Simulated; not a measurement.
# CdS: p-type power factor against doping

Greenockite (CdS) in the hexagonal space group P6₃mc; a = 4.150 Å and c = 6.737 Å, at 600 K. Bands from the unnamed code (r²SCAN, 18 × 18 × 8 k-points) were interpolated to a fine mesh. The Boltzmann equation is solved for rigid bands with a constant relaxation time τ. The cell is the measured one.

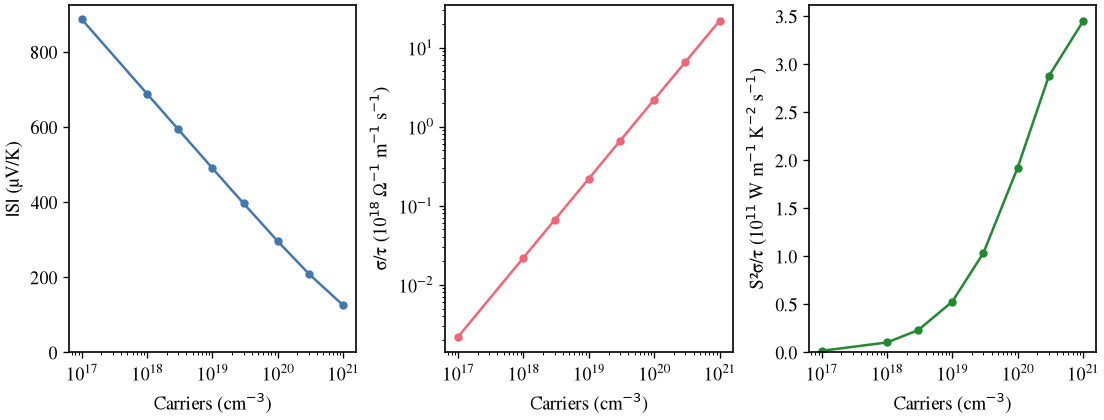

|S| falls with doping while the conductivity rises, so their combination S²σ has a best doping. Here S²σ/τ still rises at 10²¹ cm⁻³, the heaviest doping shown, where |S| is 126 µV/K. To turn this into a power factor one needs τ, which these bands don't give: with τ = 10 fs it would be 34 µW cm⁻¹ K⁻². Whether the crystal can be doped that far is another question. The bands have no spin–orbit coupling, which in a crystal with Cd shifts and splits the band edges somewhat.

Unless a measurement is named, the values are calculated.

Wall times in the study that this comes from, which may hold more runs than are used here (unnamed code, r2SCAN, CdS, 4 atoms, k-mesh 9×9×4, cutoff 500 eV), all on 4 threads of Arm Neoverse N1, shared host:

| run | dense mesh | wall time |
| --- | --- | --- |
| SCF | – | 16 s |
| SCF, dense-mesh levels and bands, from a saved state | 18×18×8 | 63 s |
| SCF and states at listed k-points, from a saved state | – | 37 s |

Each time is that of one step. Some steps read the files of earlier runs, which need not all be listed here.
